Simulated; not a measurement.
# Which axis? Three views of Rb₃PO₄

Rb₃PO₄, orthorhombic, space group Pnma (No. 62), with a = 11.614 Å, b = 8.399 Å and c = 6.163 Å. The picture shows the structure after relaxing cell and atoms with PBEsol.

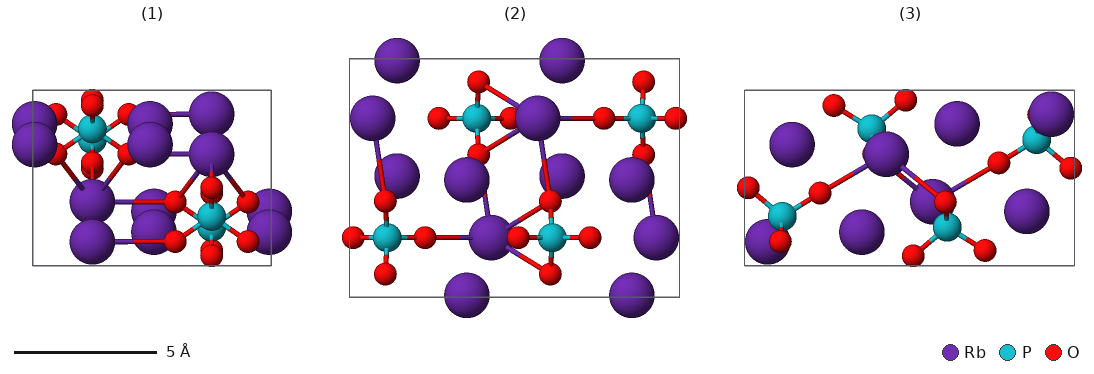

## Questions

1. Panel (1) looks down which axis?
2. Panel (2) looks down which axis?
3. Panel (3) looks down which axis?

## Answers

1. Down a: its outline is spanned by b and c (8.40 by 6.16 Å), which the scale bar confirms.
2. Down c: its outline is spanned by a and b (11.61 by 8.40 Å), which the scale bar confirms.
3. Down b: its outline is spanned by a and c (11.61 by 6.16 Å), which the scale bar confirms.

The run says nothing on whether this crystal structure is the stable one.

Cost of the run (cell relaxation, PBEsol, Rb3PO4, 32 atoms, k-mesh 3×3×5, cutoff 420 eV): 38 s of wall time on 4 threads of AMD EPYC 9R45 (Zen 5), shared host.
